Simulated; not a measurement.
# Ti: a line through an energy map, part 2 of 2

How does the energy of Ti (Im-3m, No. 229; 1 atom in the cell) vary with volume per atom, at total spin moment of the cell, held fixed = 0.3 μB?

DFT PBE, scalar-relativistic, plane waves, PAW. The steps go on from the part before.

## 7. Grid point (17.25 Å³, 0.3 μB)

This is Ti in the bcc structure; at room conditions it is hcp.

File input.yaml:

```yaml
crystal:
  lattice:
    - [-1.6277389706, 1.6277389706, 1.6277389706]
    - [1.6277389706, -1.6277389706, 1.6277389706]
    - [1.6277389706, 1.6277389706, -1.6277389706]
  atoms:
    - { symbol: Ti, position: [0.0, 0.0, 0.0], spin: 0.3 }
basis:
  ecutwfc: 520.0
kpoints:
  mp_grid: { grid: [22, 22, 22] }
hamiltonian:
  xc: pbe
scf:
  occupations: { method: gaussian, width: 0.15 }
  lower_state_search: "off"
output:
  forces: true
  stress: true
  eigenvalues: true
  populations: true
magnetization:
  spin_polarized: true
  initial_magnetization: 0.3
  spin_locking: { lock_magnetization: hard }
```

Command:

```bash
> dft run input.yaml --threads 1 --pin off --max-ram 2048MiB --backend cpu --events-out ev --progress --plain --runs-dir out
```

Output, shortened:

```text
Warning: output.stress: scf.convergence.dr2_threshold = 1e-7 eV (the SCF's general default) is looser than the 1e-10 eV advised for a printed stress (1e-10 eV for each atom of the cell: 1). What an SCF threshold leaves in a stress goes as its square root, and in the free energy as the [...]
Warning: RAYON_NUM_THREADS=1 ignored (pool sized by the plan → 1); use --threads N
[...]
Pseudopotentials: kind: paw
Pseudopotential: Ti, paw, valence charge 12, recommended cutoff 420 eV (normal), Ti.paw
Functional definition: PBE
[...]
Crystal: 1 atoms, lattice volume = 17.251 Å³
Basis set: ecut = 520 eV, 459 PW (Γ), exchange–correlation on 48×48×48 points (8 copies of the dense FFT grid, shifted against one another)
Bands: 11, of which v1, the nominal top of the filled ones, is band 6 counted from 1 (5 counted from 0)
Symmetry: 48 space group operations
Space group: Im-3m (ITA 229), of the structure as read, at distance tolerance 2.6e-5 Å
Magnetic group: BNS 229.140 (UNI 1642), of the structure as read, at distance tolerance 2.6e-5 Å
k-points: 328 of 10648
[...]
Magnetization: 0.3000 μB (6.1500 up, 5.8500 down)
Absolute magnetization: 0.3000 μB (∫|ρ↑−ρ↓|, with the PAW one-centre terms)
Spin contamination: 0.0005 ħ² per cell (⟨S²⟩ above its minimum at these occupations)
Per-site moments (μB) at R_I (Å): [(0.21787892383668392, 1.1629722218973635)]
Free energy (F): -2499.566719 eV
[...]
E sigma→0 (E₀):  -2499.553385 eV
Entropy (-TS):   -0.026668 eV (-26.668 meV/atom)
Fermi energy:    13.233043 (↑ 13.250497, ↓ 13.215590) eV
[...]
--- Forces (eV/Å), atoms counted from 1 ---
  atom   1  Ti    -0.00000000    -0.00000000    -0.00000000
[...]
--- Stress (GPa, compression-positive) ---
        0.307372       0.000000       0.000000
        0.000000       0.307372      -0.000000
        0.000000      -0.000000       0.307372
  P = ⅓ Tr σ = 0.3074 GPa (3.074 kbar)
--- Band table (eV; the first three rows and the last of 656) ---
  k-point 0 ↑: bands = ["-43.3329", "-19.1959", "-19.1959", "-19.1959", "7.1812", "14.1064", "14.1064", "14.1064", "15.9489", "15.9489", "30.5873"]
[...]
--- Löwdin populations: 1 site ---
  site symbol       q [e]    m [muB]
     0     Ti     11.8730     0.2806
  spilling = 0.010584 (of n_electrons = 12.000000)
```

It took 7.3 s on 1 thread of AMD EPYC 9R14 (Zen 4), shared host; peak memory 0.47 GiB.

## 8. Grid point (18.03 Å³, 0.3 μB)

Changes to input.yaml since step 7:

```diff
@@ -2,5 +2,5 @@
   lattice:
-    - [-1.6277389706, 1.6277389706, 1.6277389706]
-    - [1.6277389706, -1.6277389706, 1.6277389706]
-    - [1.6277389706, 1.6277389706, -1.6277389706]
+    - [-1.6518192362, 1.6518192362, 1.6518192362]
+    - [1.6518192362, -1.6518192362, 1.6518192362]
+    - [1.6518192362, 1.6518192362, -1.6518192362]
   atoms:
```

Command:

```bash
> dft run input.yaml --threads 1 --pin off --max-ram 2048MiB --backend cpu --events-out ev --progress --plain --runs-dir out
```

Output, shortened:

```text
Warning: output.stress: scf.convergence.dr2_threshold = 1e-7 eV (the SCF's general default) is looser than the 1e-10 eV advised for a printed stress (1e-10 eV for each atom of the cell: 1). What an SCF threshold leaves in a stress goes as its square root, and in the free energy as the [...]
Warning: RAYON_NUM_THREADS=1 ignored (pool sized by the plan → 1); use --threads N
[...]
[... 3 set-up lines as earlier in the session ...]
[...]
Crystal: 1 atoms, lattice volume = 18.028 Å³
Basis set: ecut = 520 eV, 459 PW (Γ), exchange–correlation on 48×48×48 points (8 copies of the dense FFT grid, shifted against one another)
Bands: 11, of which v1, the nominal top of the filled ones, is band 6 counted from 1 (5 counted from 0)
[... 2 set-up lines as earlier in the session ...]
Magnetic group: BNS 229.140 (UNI 1642), of the structure as read, at distance tolerance 2.6e-5 Å
k-points: 328 of 10648
[...]
Magnetization: 0.3000 μB (6.1500 up, 5.8500 down)
Absolute magnetization: 0.3000 μB (∫|ρ↑−ρ↓|, with the PAW one-centre terms)
Spin contamination: 0.0006 ħ² per cell (⟨S²⟩ above its minimum at these occupations)
Per-site moments (μB) at R_I (Å): [(0.2200102820162162, 1.1801768723324315)]
Free energy (F): -2499.557265 eV
[...]
E sigma→0 (E₀):  -2499.543115 eV
Entropy (-TS):   -0.028299 eV (-28.299 meV/atom)
Fermi energy:    12.558328 (↑ 12.568752, ↓ 12.547905) eV
[...]
--- Forces (eV/Å), atoms counted from 1 ---
  atom   1  Ti    -0.00000000    -0.00000000    -0.00000000
[...]
--- Stress (GPa, compression-positive) ---
       -4.061423       0.000000      -0.000000
       -0.000000      -4.061423      -0.000000
        0.000000       0.000000      -4.061423
  P = ⅓ Tr σ = -4.0614 GPa (-40.614 kbar)
--- Band table (eV; the first three rows and the last of 656) ---
  k-point 0 ↑: bands = ["-44.1004", "-20.0103", "-20.0103", "-20.0103", "6.5995", "13.3897", "13.3897", "13.3897", "15.1383", "15.1383", "29.6024"]
[...]
--- Löwdin populations: 1 site ---
  site symbol       q [e]    m [muB]
     0     Ti     11.8635     0.2801
  spilling = 0.011372 (of n_electrons = 12.000000)
```

Run time: 8.2 s. Hardware: 1 thread of AMD EPYC 9R14 (Zen 4), shared host; peak memory 0.48 GiB.

## 9. Grid point (18.80 Å³, 0.3 μB)

Changes to input.yaml since step 8:

```diff
@@ -2,5 +2,5 @@
   lattice:
-    - [-1.6518192362, 1.6518192362, 1.6518192362]
-    - [1.6518192362, -1.6518192362, 1.6518192362]
-    - [1.6518192362, 1.6518192362, -1.6518192362]
+    - [-1.6751874744, 1.6751874744, 1.6751874744]
+    - [1.6751874744, -1.6751874744, 1.6751874744]
+    - [1.6751874744, 1.6751874744, -1.6751874744]
   atoms:
```

Command:

```bash
> dft run input.yaml --threads 1 --pin off --max-ram 2048MiB --backend cpu --events-out ev --progress --plain --runs-dir out
```

Output, shortened:

```text
[...]
SCF converged after 9 iterations
Stability checked in part: among states of this total moment the steps that led to this state did not find it unstable. No probe was made; neither looks for a lower state of another moment (fixed_total_moment; see scf.lower_state_search)
Magnetization: 0.3000 μB (6.1500 up, 5.8500 down)
Absolute magnetization: 0.3000 μB (∫|ρ↑−ρ↓|, with the PAW one-centre terms)
Spin contamination: 0.0008 ħ² per cell (⟨S²⟩ above its minimum at these occupations)
Per-site moments (μB) at R_I (Å): [(0.22223367974690378, 1.1968727998688127)]
Free energy (F): -2499.528655 eV
[...]
E sigma→0 (E₀):  -2499.513684 eV
Entropy (-TS):   -0.029941 eV (-29.941 meV/atom)
Fermi energy:    11.937336 (↑ 11.941632, ↓ 11.933039) eV
[...]
--- Forces (eV/Å), atoms counted from 1 ---
  atom   1  Ti    -0.00000000    -0.00000000    -0.00000000
[...]
--- Stress (GPa, compression-positive) ---
       -7.632694      -0.000000       0.000000
        0.000000      -7.632694      -0.000000
       -0.000000       0.000000      -7.632694
  P = ⅓ Tr σ = -7.6327 GPa (-76.327 kbar)
--- Band table (eV; the first three rows and the last of 656) ---
  k-point 0 ↑: bands = ["-44.8118", "-20.7603", "-20.7603", "-20.7603", "6.0737", "12.7274", "12.7274", "12.7274", "14.3902", "14.3902", "28.6874"]
[...]
--- Löwdin populations: 1 site ---
  site symbol       q [e]    m [muB]
     0     Ti     11.8545     0.2799
  spilling = 0.012127 (of n_electrons = 12.000000)
```

Run time: 8.3 s. Hardware: 1 thread of AMD EPYC 9R14 (Zen 4), shared host; peak memory 0.49 GiB.

## 10. Point (19.58 Å³, 0.3 μB)

Changes to input.yaml since step 9:

```diff
@@ -2,5 +2,5 @@
   lattice:
-    - [-1.6751874744, 1.6751874744, 1.6751874744]
-    - [1.6751874744, -1.6751874744, 1.6751874744]
-    - [1.6751874744, 1.6751874744, -1.6751874744]
+    - [-1.6979213348, 1.6979213348, 1.6979213348]
+    - [1.6979213348, -1.6979213348, 1.6979213348]
+    - [1.6979213348, 1.6979213348, -1.6979213348]
   atoms:
```

Command:

```bash
> dft run input.yaml --threads 1 --pin off --max-ram 2048MiB --backend cpu --events-out ev --progress --plain --runs-dir out
```

Output, shortened:

```text
[...]
SCF converged after 9 iterations
Stability checked in part: among states of this total moment the steps that led to this state did not find it unstable. No probe was made; neither looks for a lower state of another moment (fixed_total_moment; see scf.lower_state_search)
Magnetization: 0.3000 μB (6.1500 up, 5.8500 down)
Absolute magnetization: 0.3000 μB (∫|ρ↑−ρ↓|, with the PAW one-centre terms)
Spin contamination: 0.0010 ħ² per cell (⟨S²⟩ above its minimum at these occupations)
Per-site moments (μB) at R_I (Å): [(0.22452063750236959, 1.213115482890616)]
Free energy (F): -2499.484390 eV
[...]
E sigma→0 (E₀):  -2499.468589 eV
Entropy (-TS):   -0.031601 eV (-31.601 meV/atom)
Fermi energy:    11.363143 (↑ 11.362022, ↓ 11.364263) eV
[...]
--- Forces (eV/Å), atoms counted from 1 ---
  atom   1  Ti    -0.00000000     0.00000000     0.00000000
[...]
--- Stress (GPa, compression-positive) ---
      -10.546197       0.000000      -0.000000
        0.000000     -10.546197      -0.000000
       -0.000000      -0.000000     -10.546197
  P = ⅓ Tr σ = -10.5462 GPa (-105.462 kbar)
--- Band table (eV; the first three rows and the last of 656) ---
  k-point 0 ↑: bands = ["-45.4731", "-21.4538", "-21.4538", "-21.4538", "5.5957", "12.1129", "12.1129", "12.1129", "13.6971", "13.6971", "27.8341"]
[...]
--- Löwdin populations: 1 site ---
  site symbol       q [e]    m [muB]
     0     Ti     11.8459     0.2798
  spilling = 0.012842 (of n_electrons = 12.000000)
```

Run time: 8.6 s. Hardware: 1 thread of AMD EPYC 9R14 (Zen 4), shared host; peak memory 0.49 GiB.

## 11. Point (20.36 Å³, 0.3 μB)

Changes to input.yaml since step 10:

```diff
@@ -2,5 +2,5 @@
   lattice:
-    - [-1.6979213348, 1.6979213348, 1.6979213348]
-    - [1.6979213348, -1.6979213348, 1.6979213348]
-    - [1.6979213348, 1.6979213348, -1.6979213348]
+    - [-1.7200903594, 1.7200903594, 1.7200903594]
+    - [1.7200903594, -1.7200903594, 1.7200903594]
+    - [1.7200903594, 1.7200903594, -1.7200903594]
   atoms:
```

Command:

```bash
> dft run input.yaml --threads 1 --pin off --max-ram 2048MiB --backend cpu --events-out ev --progress --plain --runs-dir out
```

Output, shortened:

```text
Warning: output.stress: scf.convergence.dr2_threshold = 1e-7 eV (the SCF's general default) is looser than the 1e-10 eV advised for a printed stress (1e-10 eV for each atom of the cell: 1). What an SCF threshold leaves in a stress goes as its square root, and in the free energy as the [...]
Warning: RAYON_NUM_THREADS=1 ignored (pool sized by the plan → 1); use --threads N
[...]
[... 3 set-up lines as earlier in the session ...]
[...]
Crystal: 1 atoms, lattice volume = 20.357 Å³
Basis set: ecut = 520 eV, 555 PW (Γ), exchange–correlation on 48×48×48 points (8 copies of the dense FFT grid, shifted against one another)
Bands: 11, of which v1, the nominal top of the filled ones, is band 6 counted from 1 (5 counted from 0)
[... 1 set-up line as earlier in the session ...]
Space group: Im-3m (ITA 229), of the structure as read, at distance tolerance 2.7e-5 Å
Magnetic group: BNS 229.140 (UNI 1642), of the structure as read, at distance tolerance 2.7e-5 Å
k-points: 328 of 10648
[...]
Magnetization: 0.3000 μB (6.1500 up, 5.8500 down)
Absolute magnetization: 0.3000 μB (∫|ρ↑−ρ↓|, with the PAW one-centre terms)
Spin contamination: 0.0012 ħ² per cell (⟨S²⟩ above its minimum at these occupations)
Per-site moments (μB) at R_I (Å): [(0.22684471876579265, 1.228954607137212)]
Free energy (F): -2499.427299 eV
[...]
E sigma→0 (E₀):  -2499.410663 eV
Entropy (-TS):   -0.033273 eV (-33.273 meV/atom)
Fermi energy:    10.829998 (↑ 10.824019, ↓ 10.835978) eV
[...]
--- Forces (eV/Å), atoms counted from 1 ---
  atom   1  Ti    -0.00000000     0.00000000    -0.00000000
[...]
--- Stress (GPa, compression-positive) ---
      -12.915125       0.000000       0.000000
        0.000000     -12.915125       0.000000
       -0.000000       0.000000     -12.915125
  P = ⅓ Tr σ = -12.9151 GPa (-129.151 kbar)
--- Band table (eV; the first three rows and the last of 656) ---
  k-point 0 ↑: bands = ["-46.0897", "-22.0974", "-22.0974", "-22.0974", "5.1588", "11.5408", "11.5408", "11.5408", "13.0526", "13.0526", "27.0349"]
[...]
--- Löwdin populations: 1 site ---
  site symbol       q [e]    m [muB]
     0     Ti     11.8379     0.2798
  spilling = 0.013509 (of n_electrons = 12.000000)
```

Wall time 8.8 s (1 thread of AMD EPYC 9R14 (Zen 4), shared host); peak memory 0.5 GiB.

## 12. Results

What follows sums up all 2 parts.

```
volume per atom (Å³)  step  energy (meV/atom)  pressure (GPa)
               14.15     3                253            29.6
               14.92     4                133            20.0
               15.70     5                 56            12.1
               16.48     6                 14             5.6
               17.25     7                  0             0.3
               18.03     8                  9            −4.1
               18.80     9                 38            −7.6
               19.58    10                 82           −10.5
               20.36    11                139           −12.9
```

Energies count from the lowest point of the line.

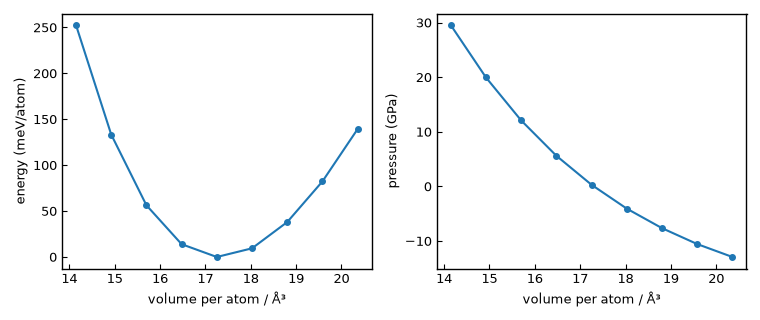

Energy and pressure along the line.

**Reading.** The lowest point of the line is at 17.25 Å³. Three points round the minimum, joined by a parabola, put the minimum at 17.326 Å³, with a curvature of about 39 meV/atom per (Å³)². The well is lopsided: two grid steps out, the energy rises by 56 meV/atom towards smaller values and 38 meV/atom towards larger ones. The highest point computed, at 14.15 Å³, lies 253 meV/atom above the lowest. This is one cut through a surface in two coordinates; the map's lowest point lies off it.
